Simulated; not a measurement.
# Bands of La₂O₃ along high-symmetry lines

La₂O₃ in the trigonal space group P3̄m1; a = 3.931 Å and c = 6.112 Å. The bands below were calculated with the LDA functional and spin–orbit coupling (a plane-wave cutoff of 420 eV and 6 × 6 × 4 k-points). Dots are the computed points. Zero is the top of the valence band.

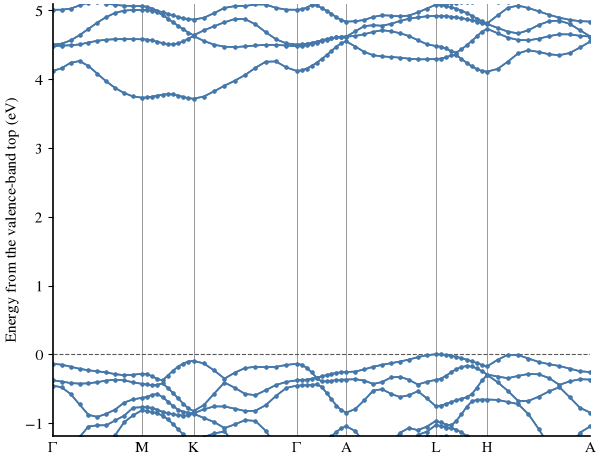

On the lines shown, the highest filled state is at L, the lowest empty one at K. That makes an indirect gap of 3.72 eV. Vertical transitions start at 3.81 eV, at K. Another maximum, between H and A (about 20 % of the way from H), lies only 7 meV lower. Another minimum, at M, lies only 15 meV higher. Gaps from LDA tend to fall short of measured ones, often by a third or more.

The run (SCF and bands, LDA, spin-orbit, La2O3, 5 atoms, k-mesh 6×6×4, cutoff 420 eV) took 11 s on 1 × NVIDIA H100 80GB HBM3 (shared by up to 6 runs) with 3 threads of AMD EPYC 7R13 (Zen 3), shared host.
